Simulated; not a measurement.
**AlCuCl4 (P-42c): V_Cu, q = 0**

One charge state (0) of a vacancy in AlCuCl4 (P-42c), run in a cell of 48 host atoms with 1 Cu taken out.

Program: an electronic-structure code. Level of theory: plane-wave PAW DFT, PBEsol and LDA; relaxation and single points of a defect supercell. Results are calculated unless marked as measured.

### 1. The starting structure

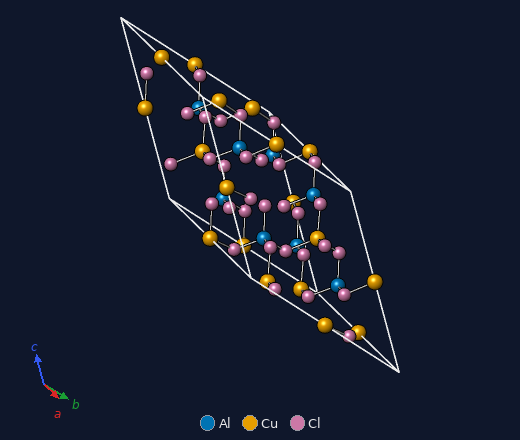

Start, viewed slightly off an axis; aluminium blue, copper orange, chlorine pink. Bonds to atoms that aren't drawn are left out. Some periodic images of atoms are drawn too.

The cell holds 47 atoms: 8 Al, 7 Cu and 32 Cl. Its edges and angles: a = 12.498 Å, b = 12.498 Å, c = 12.498 Å, α = 128.7°, β = 128.7°, γ = 75.6°. It derives from AlCuCl4 (space group P-42c). Nearest the centre at fractional (0.250, 0.750, 0.500): Cl25 at 2.29 Å, Cl45 at 2.29 Å, Cl33 at 2.29 Å, Cl29 at 2.29 Å, Al2 at 3.66 Å, Al6 at 3.66 Å, Al4 at 3.66 Å, Al5 at 3.66 Å.

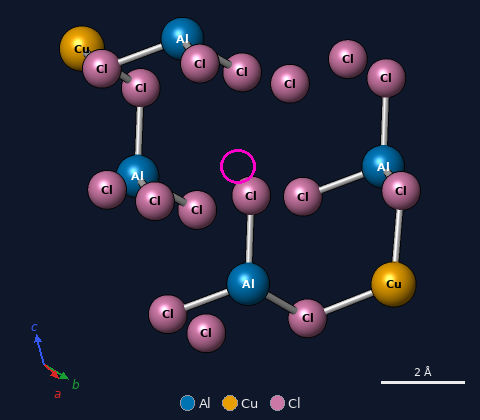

The atoms within 5 Å of the centre. A ring marks the centre wherever it is empty. Bonds to atoms that aren't drawn are left out.

Known beforehand: the electronic dielectric constant, (3.12, 3.12, 3.28), and the static one, (4.27, 4.27, 5.45), computed on the host (DFPT, PBEsol).

The cell's shortest repeat is 10.8 Å.

Spin is on, and the cell's moment is fixed at 1 μB.

### 2. Relaxing the atoms, PBEsol

Each atom starts 0.08 Å or so off its site in a random direction: a symmetric start keeps its symmetry, and would miss off-centre moves and Jahn–Teller distortions. Forces are taken at the zone centre alone. The electron count is odd, so at least one spin is unpaired; this run locks the moment at 1 μB.

q0_M1.relax/input.yaml reads:

```yaml
crystal:
  lattice:
    - [-5.41419251, 5.41419251, 9.87823215]
    - [5.41419251, -5.41419251, 9.87823215]
    - [5.41419251, 5.41419251, -9.87823215]
  atoms:
    - { symbol: Al, position: [0.375, 0.125, 0.25] }
    - { symbol: Al, position: [0.375, 0.625, 0.75] }
    - { symbol: Al, position: [0.875, 0.125, 0.75] }
    - { symbol: Al, position: [0.875, 0.625, 0.25] }
    - { symbol: Al, position: [0.375, 0.125, 0.75] }
    - { symbol: Al, position: [0.375, 0.625, 0.25] }
    - { symbol: Al, position: [0.875, 0.125, 0.25] }
    - { symbol: Al, position: [0.875, 0.625, 0.75] }
    - { symbol: Cu, position: [0.0, 0.0, 0.0] }
    - { symbol: Cu, position: [0.0, 0.5, 0.5] }
    - { symbol: Cu, position: [0.5, 0.0, 0.5] }
    - { symbol: Cu, position: [0.5, 0.5, 0.0] }
    - { symbol: Cu, position: [0.25, 0.25, 0.0] }
    - { symbol: Cu, position: [0.25, 0.75, 0.5] }
    - { symbol: Cu, position: [0.75, 0.25, 0.5] }
    - { symbol: Cu, position: [0.75, 0.75, 0.0] }
    - { symbol: Cl, position: [0.05372254, 0.07143163, 0.25116377] }
    - { symbol: Cl, position: [0.05372254, 0.57143163, 0.75116377] }
    - { symbol: Cl, position: [0.55372254, 0.07143163, 0.75116377] }
    - { symbol: Cl, position: [0.55372254, 0.57143163, 0.25116377] }
    - { symbol: Cl, position: [0.32026786, 0.30255876, 0.74883623] }
    - { symbol: Cl, position: [0.32026786, 0.80255876, 0.24883623] }
    - { symbol: Cl, position: [0.82026786, 0.30255876, 0.24883623] }
    - { symbol: Cl, position: [0.82026786, 0.80255876, 0.74883623] }
    - { symbol: Cl, position: [0.32143163, 0.30372254, 0.25116377] }
    - { symbol: Cl, position: [0.32143163, 0.80372254, 0.75116377] }
    - { symbol: Cl, position: [0.82143163, 0.30372254, 0.75116377] }
    - { symbol: Cl, position: [0.82143163, 0.80372254, 0.25116377] }
    - { symbol: Cl, position: [0.19627746, 0.44744124, 0.0177091] }
    - { symbol: Cl, position: [0.19627746, 0.94744124, 0.5177091] }
    - { symbol: Cl, position: [0.69627746, 0.44744124, 0.5177091] }
    - { symbol: Cl, position: [0.69627746, 0.94744124, 0.0177091] }
    - { symbol: Cl, position: [0.42973214, 0.17856837, 0.9822909] }
    - { symbol: Cl, position: [0.42973214, 0.67856837, 0.4822909] }
    - { symbol: Cl, position: [0.92973214, 0.17856837, 0.4822909] }
    - { symbol: Cl, position: [0.92973214, 0.67856837, 0.9822909] }
    - { symbol: Cl, position: [0.42856837, 0.17973214, 0.4822909] }
    - { symbol: Cl, position: [0.42856837, 0.67973214, 0.9822909] }
    - { symbol: Cl, position: [0.92856837, 0.17973214, 0.9822909] }
    - { symbol: Cl, position: [0.92856837, 0.67973214, 0.4822909] }
    - { symbol: Cl, position: [0.19744124, 0.44627746, 0.5177091] }
    - { symbol: Cl, position: [0.19744124, 0.94627746, 0.0177091] }
    - { symbol: Cl, position: [0.69744124, 0.44627746, 0.0177091] }
    - { symbol: Cl, position: [0.69744124, 0.94627746, 0.5177091] }
    - { symbol: Cl, position: [0.05255876, 0.07026786, 0.74883623] }
    - { symbol: Cl, position: [0.05255876, 0.57026786, 0.24883623] }
    - { symbol: Cl, position: [0.55255876, 0.07026786, 0.24883623] }
    - { symbol: Cl, position: [0.55255876, 0.57026786, 0.74883623] }
  supercell: [1, 1, 1]
  defects: [{ vacancy: 13 }]
basis:
  ecutwfc: 420
  xc_grid: 2
hamiltonian:
  xc: pbesol
kpoints:
  mp_grid: { grid: [1, 1, 1] }
magnetization:
  spin_polarized: true
  initial_magnetization: 1
  spin_locking: { lock_magnetization: hard }
scf:
  occupations: { method: fixed }
  max_iter: 100
output:
  forces: true
  charged_corrections: { epsilon: [3.12, 3.12, 3.28], static_epsilon: [4.27, 4.27, 5.45] }
relax:
  f_tol: 0.03
  max_steps: 80
  random_displacement: { amplitude: 0.08, seed: 4622 }
checkpoint:
  write: "../q0_M1.relax.run"
  compress: false
  write_wavefunctions: true
  write_every: 100000
```

Launch:

```sh
$ dft run input.yaml --threads 4 --pin off --max-ram 6594MiB --backend cpu --events-out ev --progress --plain --runs-dir out
```

Numbers of over 12 decimals in the logs are rounded to 6 here.

Log:

```text
[... repeated set-up lines and file paths are left out, and long positions are rounded to six places ...]
Engine: dft, aarch64-unknown-linux-gnu
Pseudopotentials: kind: paw
Pseudopotential: Al, paw, valence charge 3, recommended cutoff 420 eV (normal), Al.paw
Pseudopotential: Cu, paw, valence charge 19, recommended cutoff 420 eV (normal), Cu.paw
Pseudopotential: Cl, paw, valence charge 7, recommended cutoff 420 eV (normal), Cl.paw
Functional definition: PBEsol
  exchange = pbesol_x
  correlation = pbesol_c
Crystal: 47 atoms, lattice volume = 1158.261 Å³
Basis set: ecut = 420 eV, 22517 PW (Γ), exchange–correlation on 180×180×180 points (8 copies of the dense FFT grid, shifted against one another)
Bands: 238, of which v1, the nominal top of the filled ones, is band 191 counted from 1 (190 counted from 0)
Symmetry: 1 space group operations
k-points: 1
Non-local potential: Al, projectors of the file, l = 0: 2, l = 1: 2, l = 2: 1
Non-local potential: Cu, projectors of the file, l = 0: 3, l = 1: 2, l = 2: 3, l = 3: 1
Non-local potential: Cl, projectors of the file, l = 0: 2, l = 1: 2, l = 2: 2
PAW form: soft (Blöchl's): semilocal exchange-correlation on the pseudo side does not see the compensation charge
PAW frozen core: Al, regenerated for the run's functional, and the local potential with it (the file was generated under x = pbe(κ = 0.804, μ = 0.219515), c = pbe(β = 0.066725))
PAW frozen core: Cu, regenerated for the run's functional, and the local potential with it (the file was generated under x = pbe(κ = 0.804, μ = 0.219515), c = pbe(β = 0.066725))
PAW frozen core: Cl, regenerated for the run's functional, and the local potential with it (the file was generated under x = pbe(κ = 0.804, μ = 0.219515), c = pbe(β = 0.066725))
PAW one-centre angular grid: Al, 110 points (default); XC on 64 Gauss nodes
PAW one-centre angular grid: Cu, 590 points (default); XC on 64 Gauss nodes
PAW one-centre angular grid: Cl, 110 points (default); XC on 64 Gauss nodes
Initial density: superposition of atomic densities (chi_scale 0.1, normalization cell, long waves kept (reshape's long-wave potential 0.47 eV rms))
Starting moments: Σ|m| = 1 μB on 47 of 47 sites
Initial wavefunctions: pseudopotential atomic-orbital guess
Functional: x = pbesol(κ = 0.804, μ = 0.123457), c = pbesol(β = 0.046)
SCF iter   1: F=—  HF=-84352.658024 eV  |F-HF|=—  |Δ(HF+E_count)|=         —  Δρ=5.07e-2 (↑4.85e-2 ↓5.07e-2)  dr2=1.23e2  dr2_m=2.40e-1  M=1.000 μB ∫|m|=1.036 μB  β_m=0.30  ethr=3.10e-3  ⟨swp⟩=5.0  Hψ=1496  notcnv=0  defer=88
preconditioner: auto → Resta (q_TF=auto, 2.267 Å⁻¹)  ε∞=3.6  [insulator: Δε(μ)=0.116 eV  Ē_g=12.112 eV  n_scr=226 (ndim 8)  ℏωp=19.7 eV  f_vac=0.041  ε∞_Penn≈3.6]
spin=Collinear: Resta preconditioning applied to the charge; magnetization (m = ρ↑ − ρ↓) channel mixes plain (no charge-response kernel on spin).
SCF iter   2: F=—  HF=-84322.783266 eV  |F-HF|=—  |Δ(HF+E_count)|=    2.99e1  Δρ=1.70e-2 (↑1.45e-2 ↓1.70e-2)  dr2=2.41e1  dr2_m=1.78e-1  M=1.000 μB ∫|m|=1.045 μB  β_m=0.35  ethr=3.10e-3  ⟨swp⟩=3.5  Hψ=1011  notcnv=0  defer=91
SCF iter   3: F=—  HF=-84316.908014 eV  |F-HF|=—  |Δ(HF+E_count)|=    5.88e0  Δρ=1.51e-2 (↑7.30e-3 ↓1.51e-2)  dr2=5.16e0  dr2_m=4.70e-1  M=1.000 μB ∫|m|=1.084 μB  β_m=0.43  ethr=3.10e-3  ⟨swp⟩=4.0  Hψ=797  notcnv=0  defer=91
SCF iter   4: F=—  HF=-84316.778640 eV  |F-HF|=—  |Δ(HF+E_count)|=   1.29e-1  Δρ=1.52e-2 (↑6.81e-3 ↓1.52e-2)  dr2=4.49e0  dr2_m=3.39e-1  M=1.000 μB ∫|m|=1.086 μB  β_m=0.41  ethr=1.35e-3  ⟨swp⟩=2.0  Hψ=900  notcnv=0  defer=88
SCF iter   5: F=—  HF=-84316.490824 eV  |F-HF|=—  |Δ(HF+E_count)|=   2.88e-1  Δρ=1.21e-2 (↑4.30e-3 ↓1.21e-2)  dr2=2.40e0  dr2_m=2.32e-1  M=1.000 μB ∫|m|=1.088 μB  β_m=0.40  ethr=1.18e-3  ⟨swp⟩=3.0  Hψ=780  notcnv=0  defer=91
SCF iter   6: F=—  HF=-84316.647972 eV  |F-HF|=—  |Δ(HF+E_count)|=   1.57e-1  Δρ=1.53e-2 (↑4.40e-3 ↓1.53e-2)  dr2=3.56e0  dr2_m=3.91e-1  M=1.000 μB ∫|m|=1.092 μB  β_m=0.33  ethr=6.29e-4  ⟨swp⟩=2.0  Hψ=592  notcnv=0  defer=91
SCF iter   7: F=—  HF=-84316.635807 eV  |F-HF|=—  |Δ(HF+E_count)|=   1.22e-2  Δρ=1.18e-2 (↑2.37e-3 ↓1.18e-2)  dr2=1.86e0  dr2_m=3.30e-1  M=1.000 μB ∫|m|=1.097 μB  β_m=0.35  ethr=6.29e-4  ⟨swp⟩=2.5  Hψ=476  notcnv=0  defer=91
SCF iter   8: F=—  HF=-84316.878161 eV  |F-HF|=—  |Δ(HF+E_count)|=   2.42e-1  Δρ=2.42e-2 (↑3.16e-3 ↓2.42e-2)  dr2=8.11e0  dr2_m=1.29e0  M=1.000 μB ∫|m|=1.123 μB  β_m=0.16  ethr=4.89e-4  ⟨swp⟩=2.0  Hψ=582  notcnv=0  defer=91  recentre
SCF iter   9: F=—  HF=-84316.673306 eV  |F-HF|=—  |Δ(HF+E_count)|=   2.05e-1  Δρ=1.30e-2 (↑1.62e-3 ↓1.30e-2)  dr2=2.33e0  dr2_m=3.94e-1  M=1.000 μB ∫|m|=1.099 μB  β_m=0.17  ethr=4.89e-4  ⟨swp⟩=2.5  Hψ=763  notcnv=0  defer=91
SCF iter  10: F=—  HF=-84316.623888 eV  |F-HF|=—  |Δ(HF+E_count)|=   4.94e-2  Δρ=1.12e-2 (↑1.61e-3 ↓1.12e-2)  dr2=1.70e0  dr2_m=3.00e-1  M=1.000 μB ∫|m|=1.092 μB  β_m=0.13  ethr=4.89e-4  ⟨swp⟩=1.5  Hψ=511  notcnv=0  defer=88
SCF iter  11: F=—  HF=-84316.676959 eV  |F-HF|=—  |Δ(HF+E_count)|=   5.31e-2  Δρ=1.83e-2 (↑1.97e-3 ↓1.83e-2)  dr2=4.65e0  dr2_m=7.46e-1  M=1.000 μB ∫|m|=1.113 μB  β_m=0.11  ethr=4.46e-4  ⟨swp⟩=1.5  Hψ=396  notcnv=0  defer=81  recentre
SCF iter  12: F=—  HF=-84316.610475 eV  |F-HF|=—  |Δ(HF+E_count)|=   6.65e-2  Δρ=7.01e-3 (↑8.43e-4 ↓7.01e-3)  dr2=6.63e-1  dr2_m=1.22e-1  M=1.000 μB ∫|m|=1.088 μB  β_m=0.24  ethr=4.46e-4  ⟨swp⟩=2.0  Hψ=474  notcnv=0  defer=90
SCF iter  13: F=—  HF=-84316.619591 eV  |F-HF|=—  |Δ(HF+E_count)|=   9.12e-3  Δρ=1.06e-2 (↑8.00e-4 ↓1.06e-2)  dr2=1.45e0  dr2_m=2.82e-1  M=1.000 μB ∫|m|=1.097 μB  β_m=0.16  ethr=1.74e-4  ⟨swp⟩=2.0  Hψ=549  notcnv=0  defer=91
SCF iter  14: F=—  HF=-84316.580824 eV  |F-HF|=—  |Δ(HF+E_count)|=   3.88e-2  Δρ=4.18e-3 (↑5.45e-4 ↓4.18e-3)  dr2=2.18e-1  dr2_m=4.96e-2  M=1.000 μB ∫|m|=1.082 μB  β_m=0.58  ethr=1.74e-4  ⟨swp⟩=1.5  Hψ=396  notcnv=0  defer=81
SCF iter  15: F=—  HF=-84316.605749 eV  |F-HF|=—  |Δ(HF+E_count)|=   2.49e-2  Δρ=7.94e-3 (↑8.28e-4 ↓7.94e-3)  dr2=8.35e-1  dr2_m=1.47e-1  M=1.000 μB ∫|m|=1.092 μB  β_m=0.33  ethr=5.72e-5  ⟨swp⟩=2.5  Hψ=474  notcnv=0  defer=91  recentre
SCF iter  16: F=—  HF=-84316.597217 eV  |F-HF|=—  |Δ(HF+E_count)|=   8.53e-3  Δρ=7.37e-3 (↑6.43e-4 ↓7.37e-3)  dr2=7.42e-1  dr2_m=1.30e-1  M=1.000 μB ∫|m|=1.091 μB  β_m=0.23  ethr=5.72e-5  ⟨swp⟩=2.5  Hψ=676  notcnv=0  defer=91
SCF iter  17: F=—  HF=-84316.597070 eV  |F-HF|=—  |Δ(HF+E_count)|=   1.47e-4  Δρ=9.17e-3 (↑3.52e-4 ↓9.17e-3)  dr2=1.12e0  dr2_m=2.12e-1  M=1.000 μB ∫|m|=1.095 μB  β_m=0.24  ethr=5.72e-5  ⟨swp⟩=2.0  Hψ=488  notcnv=0  defer=91
[...]
SCF iter  30: F=—  HF=-84316.579318 eV  |F-HF|=—  |Δ(HF+E_count)|=   4.07e-7  Δρ=1.21e-5 (↑5.65e-6 ↓1.21e-5)  dr2=2.08e-6  dr2_m=5.85e-7  M=1.000 μB ∫|m|=1.085 μB  β_m=0.27  ethr=5.91e-9  ⟨swp⟩=2.0  Hψ=1089  notcnv=0
SCF iter  31: F=—  HF=-84316.579319 eV  |F-HF|=—  |Δ(HF+E_count)|=   9.00e-7  Δρ=1.61e-5 (↑3.94e-6 ↓1.61e-5)  dr2=3.53e-6  dr2_m=7.24e-7  M=1.000 μB ∫|m|=1.085 μB  β_m=0.27  ethr=5.45e-10  ⟨swp⟩=2.0  Hψ=865  notcnv=0
SCF iter  32: F=—  HF=-84316.579320 eV  |F-HF|=—  |Δ(HF+E_count)|=   9.06e-7  Δρ=3.67e-5 (↑5.27e-6 ↓3.67e-5)  dr2=1.91e-5  dr2_m=2.83e-6  M=1.000 μB ∫|m|=1.085 μB  β_m=0.18  ethr=5.45e-10  ⟨swp⟩=3.0  Hψ=907  notcnv=0  recentre
SCF iter  33: F=—  HF=-84316.579320 eV  |F-HF|=—  |Δ(HF+E_count)|=   2.94e-7  Δρ=1.18e-5 (↑2.24e-6 ↓1.18e-5)  dr2=2.09e-6  dr2_m=3.18e-7  M=1.000 μB ∫|m|=1.085 μB  β_m=0.14  ethr=5.45e-10  ⟨swp⟩=3.0  Hψ=907  notcnv=0
SCF iter  34: F=-84316.579319 eV  HF=-84316.579320 eV  |F-HF|=4.65e-7  |Δ(HF+E_count)|=   2.11e-7  Δρ=7.24e-6 (↑9.37e-7 ↓7.24e-6)  dr2=7.13e-7  dr2_m=1.36e-7  M=1.000 μB ∫|m|=1.085 μB  ethr=5.45e-10  ⟨swp⟩=2.0  Hψ=865  notcnv=0
SCF 1 converged in 34 iterations: F = -84316.579319 eV  dr2 = 7.13e-7
  greatest PAW one-centre occupation: 1.000 electrons in one spin orbital (limit 2), on the Cu atom at site 12 (counted from 0), in its partial waves of l = 0
relax step   1: F+E_penalty+E_count = -84316.57931934 eV  Δ(F+E_penalty+E_count) = +0.000e0 eV  max|allowed force component| = 2.358e0 eV/Å  Δτ_max = 0.0000 Å  (34 SCF iters, dr2 threshold 2.25e-5 eV, accepted)
[... the SCF cycles and remarks between the steps are left out from here to the last step ...]
relax step   2: F+E_penalty+E_count = -84317.79362015 eV  Δ(F+E_penalty+E_count) = -1.214e0 eV  max|allowed force component| = 9.932e-1 eV/Å  Δτ_max = 0.1447 Å  (23 SCF iters, dr2 threshold 1.00e-4 eV, accepted)
relax step   3: F+E_penalty+E_count = -84318.00612812 eV  Δ(F+E_penalty+E_count) = -2.125e-1 eV  max|allowed force component| = 1.955e-1 eV/Å  Δτ_max = 0.0979 Å  (20 SCF iters, dr2 threshold 6.17e-5 eV, accepted)
relax step   4: F+E_penalty+E_count = -84318.05935549 eV  Δ(F+E_penalty+E_count) = -5.323e-2 eV  max|allowed force component| = 1.752e-2 eV/Å  Δτ_max = 0.1069 Å  (26 SCF iters, dr2 threshold 2.39e-6 eV, accepted)
iter 1 solved again at ethr=1.22e-11 eV; its pass at ethr=3.10e-3 eV (dr2=4.66e-8 eV) is discarded
SCF iter   1: F=—  HF=-84318.059356 eV  |F-HF|=—  |Δ(HF+E_count)|=         —  Δρ=1.72e-6 (↑4.81e-7 ↓1.72e-6)  dr2=4.74e-8  dr2_m=7.53e-9  M=1.000 μB ∫|m|=1.081 μB  β_m=0.30  ethr=1.22e-11  ⟨swp⟩=1.0  Hψ=1166  notcnv=0  defer=78
SCF iter   2: F=—  HF=-84318.059356 eV  |F-HF|=—  |Δ(HF+E_count)|=   3.06e-8  Δρ=9.62e-6 (↑7.68e-7 ↓9.62e-6)  dr2=1.26e-6  dr2_m=2.15e-7  M=1.000 μB ∫|m|=1.081 μB  β_m=0.18  ethr=1.22e-11  ⟨swp⟩=3.0  Hψ=1151  notcnv=0  recentre
iter 3 did not close the SCF: its close was put off for a magnetic moment that had not settled (scf_convergence_deferred on its scf_iter line)
SCF iter   3: F=-84318.059356 eV  HF=-84318.059356 eV  |F-HF|=3.32e-9  |Δ(HF+E_count)|=   3.01e-8  Δρ=7.22e-7 (↑3.89e-7 ↓7.22e-7)  dr2=1.23e-8  dr2_m=1.34e-9  M=1.000 μB ∫|m|=1.081 μB  β_m=0.21  ethr=1.22e-11  ⟨swp⟩=2.0  Hψ=1248  notcnv=0
iter 4 did not close the SCF: its close was put off for a magnetic moment that had not settled (scf_convergence_deferred on its scf_iter line)
SCF iter   4: F=-84318.059356 eV  HF=-84318.059356 eV  |F-HF|=1.91e-8  |Δ(HF+E_count)|=   2.36e-9  Δρ=1.32e-6 (↑3.13e-7 ↓1.32e-6)  dr2=2.62e-8  dr2_m=3.67e-9  M=1.000 μB ∫|m|=1.081 μB  β_m=0.16  ethr=3.24e-12  ⟨swp⟩=1.0  Hψ=951  notcnv=0  recentre
SCF iter   5: F=-84318.059356 eV  HF=-84318.059356 eV  |F-HF|=1.83e-9  |Δ(HF+E_count)|=   1.95e-9  Δρ=4.06e-7 (↑1.14e-7 ↓4.06e-7)  dr2=2.87e-9  dr2_m=3.06e-10  M=1.000 μB ∫|m|=1.081 μB  ethr=3.24e-12  ⟨swp⟩=1.0  Hψ=951  notcnv=0
SCF 5 converged in 5 iterations: F = -84318.059356 eV  dr2 = 2.87e-9
relax step   5: F+E_penalty+E_count = -84318.05935553 eV  Δ(F+E_penalty+E_count) = -3.849e-8 eV  max|allowed force component| = 1.752e-2 eV/Å  Δτ_max = 0.0000 Å  (5 SCF iters, accepted)
NSCF: frozen V_eff on 1 k-points
the band table was solved once a step of the walk had ended and its energy, with any forces and stress, was formed, with the checks that follow a solve (2248 applications of the Hamiltonian). They found nothing against the state; [...]
SCF converged after 5 iterations
Magnetization: 1.0000 μB (191.0000 up, 190.0000 down)
Absolute magnetization: 1.0665 μB (∫|ρ↑−ρ↓|, with the PAW one-centre terms)
Spin contamination: 0.0006 ħ² per cell (⟨S²⟩ above its minimum at these occupations)
Per-site moments (μB) at R_I (Å): [(-0.000304936, 0.890069), (-0.000201926, 0.862761), (-0.000308673, 0.889837), [... 44 left out ...]
Free energy (F): -84318.059356 eV
Harris-Foulkes:  -84318.059356 eV  (|F-HF|=1.83e-9)
Internal energy: -84318.059356 eV  (E = F + TS)
E sigma→0 (E₀):  -84318.059356 eV
Fermi energy:    2.860157 (↑ 2.775979, ↓ 2.860157) eV
--- Per-component energies (eV) ---
  E_band       = -4972.141039
  E_kinetic    = 7440.027763
  E_local      = -58872.278353  (includes V_loc(G=0)·N_el)
  E_nonlocal   = 3849.677644
  E_hartree    = 25372.903753
  E_xc         = -4305.013952
  E_vxc        = -4892.461710  (∫ρ·V_xc dr)
  E_paw        = -35644.478027  (= ΣΔE_a)
  E_vpaw       = -3242.920143  (= ΣTr[D̂ρ^β])
  E_aug_tail   = 0.004660  (compensation charges beyond the density's cutoff)
  E_ewald      = -22163.009200
  E_core_change = 4.106355  (= ΣΔE_core)
  E_smearing   = -0.000000  (= −TS)
  E_closure    = 0.000000  (closes the sum)
  Σ components = -84318.059356   (vs F -84318.059356, Δ=0.00e0)
--- Forces (eV/Å), atoms counted from 1 ---
  atom   1  Al    -0.00789249    -0.00551496    -0.00467713
  atom   2  Al     0.01596032     0.01751647    -0.00398669
  [... 1 atom left out ...]
  atom   4  Al    -0.01021794    -0.01741602    -0.00026784
  atom   5  Al     0.01423693    -0.00079433     0.00358078
  atom   6  Al    -0.01595513     0.00095028    -0.00069120
  [... 14 atoms left out ...]
  atom  21  Cl     0.00247692    -0.00346996    -0.00050568
  [... 3 atoms left out ...]
  atom  25  Cl    -0.00083363    -0.00190243    -0.00146679
  [... 3 atoms left out ...]
  atom  29  Cl    -0.00739929     0.00163155    -0.00378704
  [... 3 atoms left out ...]
  atom  33  Cl     0.00510496    -0.00381178    -0.00056009
  [... 6 atoms left out ...]
  atom  40  Cl    -0.00493627    -0.00149354     0.00213736
  [... 4 atoms left out ...]
  atom  45  Cl     0.00686445    -0.00563952    -0.00053289
  [... 2 atoms left out ...]
  max |Σ_I F_I| component: 1.12e-5 eV/Å
--- Band table (eV) ---
  k-point 0 ↑: bands = ["-107.5053", "-107.4713", "-107.4660", "-107.4616", [... 230 left out ...] "10.0654", "10.1195", "10.1356", "10.2374"]
  k-point 0 ↓: bands = ["-107.3420", "-107.3369", "-107.3356", "-107.3308", [... 230 left out ...] "10.0709", "10.1257", "10.1407", "10.2411"]
--- Relaxed structure (5 steps of the walk, 5 accepted, 0 SCFs on fresh bases) ---
  F+E_penalty+E_count = -84318.05935553 eV   max|allowed force component| = 1.752e-2 eV/Å
  atoms:
    - { symbol: Al, position: [0.374564, 0.124432, 0.247043] }
    - { symbol: Al, position: [0.371916, 0.633669, 0.754378] }
    [... 1 atom left out ...]
    - { symbol: Al, position: [0.879411, 0.617876, 0.246023] }
    - { symbol: Al, position: [0.366647, 0.121577, 0.738220] }
    - { symbol: Al, position: [0.383204, 0.627702, 0.261387] }
    [... 14 atoms left out ...]
    - { symbol: Cl, position: [0.326159, 0.799947, 0.246163] }
    [... 3 atoms left out ...]
    - { symbol: Cl, position: [0.319862, 0.807925, 0.758043] }
    [... 3 atoms left out ...]
    - { symbol: Cl, position: [0.191801, 0.951764, 0.511197] }
    [... 3 atoms left out ...]
    - { symbol: Cl, position: [0.439989, 0.679834, 0.488208] }
    [... 6 atoms left out ...]
    - { symbol: Cl, position: [0.199587, 0.446280, 0.525420] }
    [... 4 atoms left out ...]
    - { symbol: Cl, position: [0.049941, 0.561101, 0.242316] }
    [... 2 atoms left out ...]
```

It took 2.3 min on 4 threads of Arm Neoverse V2, shared host; peak memory 2.1 GiB.

[end of part 1 of 2]

[Logs are printed without paths, hosts, clocks, repeated set-up lines and the standing remarks that a program may print on its own settings, such as how far it seeks lower states.]

[Hosts, paths, dates, database ids (printed as entryN), source tags and the programs' standing remarks are cut or masked in the printed files.]

[A defect's name tells the site on which it was built; relaxed atoms can leave that site.]

[For some hosts the program warned that the k-mesh of the response run may be too coarse for force constants and the static dielectric constant; such warnings are not shown here.]
